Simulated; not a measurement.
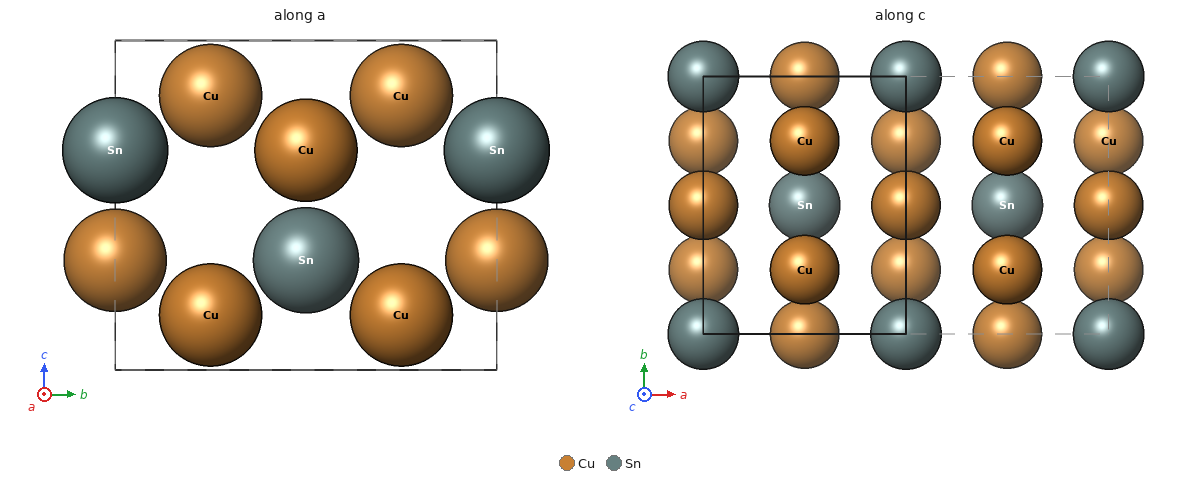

Spheres-only representation of a periodic structure, projected along the a axis and along the c axis. The drawing covers 2×1×1 cells, and the solid lines enclose one conventional unit cell.

Cu3Sn, space group Pmmn (No. 59), a = 4.32 Å, b = 5.49 Å, c = 4.74 Å, α = 90.00°, β = 90.00°, γ = 90.00°.

The numbers come from an electronic-structure code, DFT PBEsol, scalar-relativistic, plane waves, PAW, using E_cut = 420 eV, k-mesh 8×8×8, Gaussian smearing of 0.1 eV, no spin polarisation.

**How large a gap does the method give, if there is one?**

A metal: bands cross the Fermi level.

**How far is the cell from zero pressure?**

The computed pressure is -2.2 GPa (stretched: it would shrink). The stress isn't hydrostatic: its largest component is 2.8 GPa.

Its origin is a structure as deposited in the Crystallography Open Database. Earlier steps of the study may have refined or changed the cell and positions. The program was used for an electronic-structure calculation on it.

Timing: the PBEsol single point behind this (8 atoms in its input) needed 20 s on 2 threads of AMD EPYC 9R45 (Zen 5), with a peak memory of 1 GiB. The host was shared with other jobs. The program was a development build.
